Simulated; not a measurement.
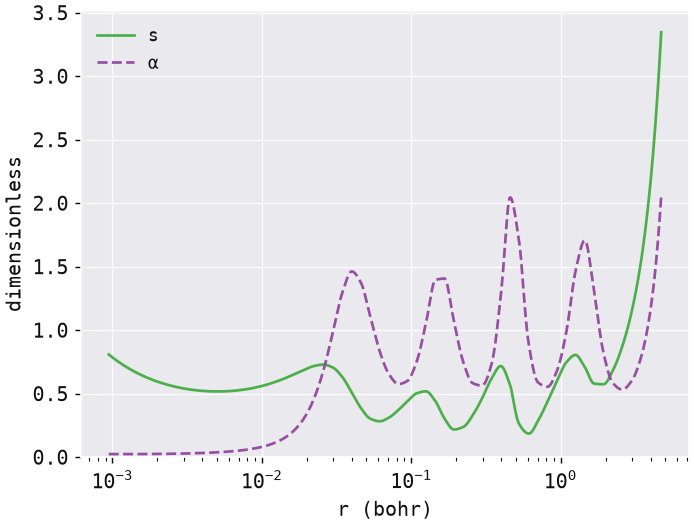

A free I atom in the configuration [Kr] 4d10 5s2 5p5. Method: scalar-relativistic Kohn-Sham, r2SCAN, spin-unpolarised, spherical densities, finite nucleus; computed with the in-house radial solver.

The plot shows the reduced density gradient s and the kinetic indicator α = (τ − τW)/τunif, the ingredients of GGAs and meta-GGAs.

Q: Read the plot.

Answer: s starts near 0.81 at the inner end, has maxima between the shells at r = 0.026 bohr (0.73), 0.12 bohr (0.52), 0.40 bohr (0.72) and 1.3 bohr (0.80), and grows in the tail, to 3.3 at 4.7 bohr. α peaks at r = 0.040 bohr (1.5), 0.17 bohr (1.4), 0.46 bohr (2.0) and 1.4 bohr (1.7), where shells overlap, and is small where one s orbital dominates. In the tail α rises again, to 2.1 at the end, as it does where the highest occupied level has l > 0.

Cost: the run behind this needed 0.09 s of wall time on one thread of Arm Neoverse V2. The host was shared with other jobs, which can slow a run.
